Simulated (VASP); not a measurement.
# TaAs: crystal structure

TaAs (space group I4₁md, No. 109); a = 3.404 Å and c = 11.441 Å. The picture shows the structure after relaxing cell and atoms with PBEsol with D3(BJ) dispersion in VASP.

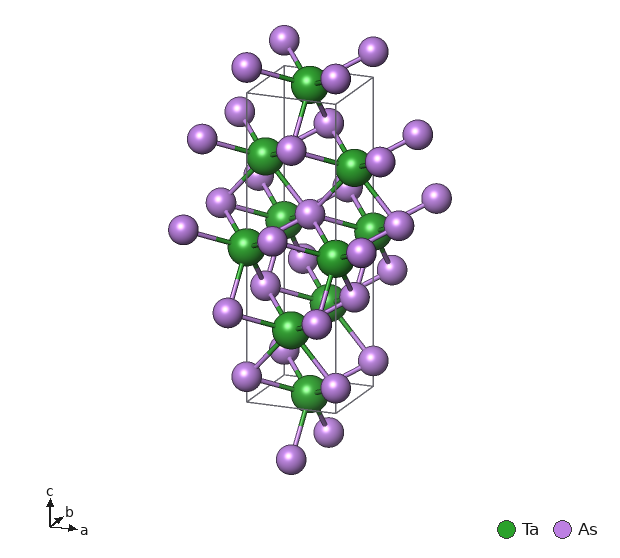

Thin lines mark the conventional cell. Atoms beyond the cell are drawn where they complete the neighbours of those inside.

**By how many As atoms is Ta surrounded, and in which shape?** Six As, at the corners of a trigonal prism, 2.57–2.58 Å away.

**And seen from As: to which atoms is it bound?** To six Ta.

**Which formula do these two numbers give?** Each Ta has 6 bonds to As and each As has 6 to Ta, so there is 6/6 = 1 As for each Ta: TaAs.

Cost of the run (VASP, cell relaxation, PBEsol+D3(BJ), TaAs, 4 atoms, k-mesh 9×9×9, cutoff 520 eV): 3.2 min of wall time on 4 MPI ranks of Intel Xeon 6975P-C (Granite Rapids), shared host.
